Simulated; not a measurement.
# Be2C (Fm-3m): heat capacity C_V against temperature, fitted and tested on a withheld row

The database entry behind the starting cell differs from later determinations by our own check (0.1 to 0.3 % short, probably kX units), so it need not match the best structure at ambient conditions.

System: Be2C (Fm-3m), 2 Be and 1 C in the cell. Cell as run: a = 3.018, b = 3.018, c = 3.018 Å, angles 60.0, 60.0, 60.0°, 3 atoms. From the study “Lattice dynamics of Be2C (Fm-3m)”.

Method: DFT LDA, scalar-relativistic, plane waves, PAW; PAW set soft_1. Settings shared by all rows: cutoff 420 eV, 12×12×12 k-mesh, 4×4×4 q-mesh, fixed occupations, PAW set soft 1. The program's warnings: phonon interpolation lacks quadrupole term. Without the field, the optical modes at Γ span 675 to 722 cm⁻¹. With the macroscopic field of the longitudinal modes the top of the zone-centre spectrum lies at 965 cm⁻¹, against 722 cm⁻¹ without it. These are harmonic frequencies at zero temperature: anharmonic shifts, linewidths and thermal expansion are left out.

Harmonic thermodynamic functions per atom, from the density of states. Interpolated from a 4×4×4 q mesh.

Computed values, one withheld:

```
temperature (K)  heat capacity C_V (J/mol-atom/K)
              0                              0.00
             50                              0.06
            100                              0.86
            200                              6.34
            300                             12.26
            400                             16.28
            500                             18.81
            600                             20.43
            700                             21.50
            800                                 ?
            900                             22.77
           1000                             23.16
```

Q: What heat capacity C_V should the row at temperature = 800 K hold? Fit a suitable law to the other rows.

**Law.** At high temperature the harmonic heat capacity approaches 3R as C_V = 3R (1 − Θ²/20T²), a straight line in 1/T², with Θ the second-moment Debye temperature. Only rows above 0.85 × 3R are used. In symbols, C_V = c0 + c1 (10⁴/T²), with heat capacity C_V in J/mol-atom/K.

**Fit.** Least squares on 3 rows: the means are 0.0142513 for 10⁴/T² and 22.4767 for the value; the sums about the means are Sxx = 5.9609e-5 and Sxy = -0.00947699. So c1 = Sxy/Sxx = -158.987 and c0 = 22.4767 − c1 × 0.0142513 = 24.7424.

```csv
temperature (K),10⁴/T²,computed,fit,computed − fit
700,0.020408,21.50,21.498,0.002
900,0.012346,22.77,22.780,-0.010
1000,0.01,23.16,23.153,0.007
```

The intercept, 24.74, stands against 3R = 24.94 J/(mol K). From the slope, Θ = √(−20 × 10⁴ c1 / c0) = 1130 K. The 1/T⁴ term that the line leaves out flattens the slope, so this Θ is somewhat low.

**Prediction.** At temperature = 800 K, 10⁴/T² = 0.015625, so the law predicts 22.258 J/mol-atom/K. The computed value is 22.24 J/mol-atom/K, 0.018 below the prediction (0.1 % of it). The row lies between fitted rows, so this is an interpolation.

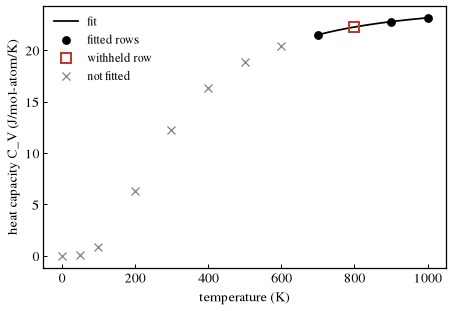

The rows, the fitted law and the withheld row.

Run time: 43 s on 4 threads of Intel Xeon Platinum 8488C (Sapphire Rapids), shared host (DFPT phonons, LDA, Be2C, 3 atoms, k-mesh 12×12×12, cutoff 420 eV, q-mesh 4×4×4).

[Logs are printed without paths, hosts, clocks, repeated set-up lines and the standing remarks that a program may print on its own settings, such as how far it seeks lower states.]

[Hosts, paths, dates, database ids (printed as entryN), source tags and the programs' standing remarks are cut or masked in the printed files.]
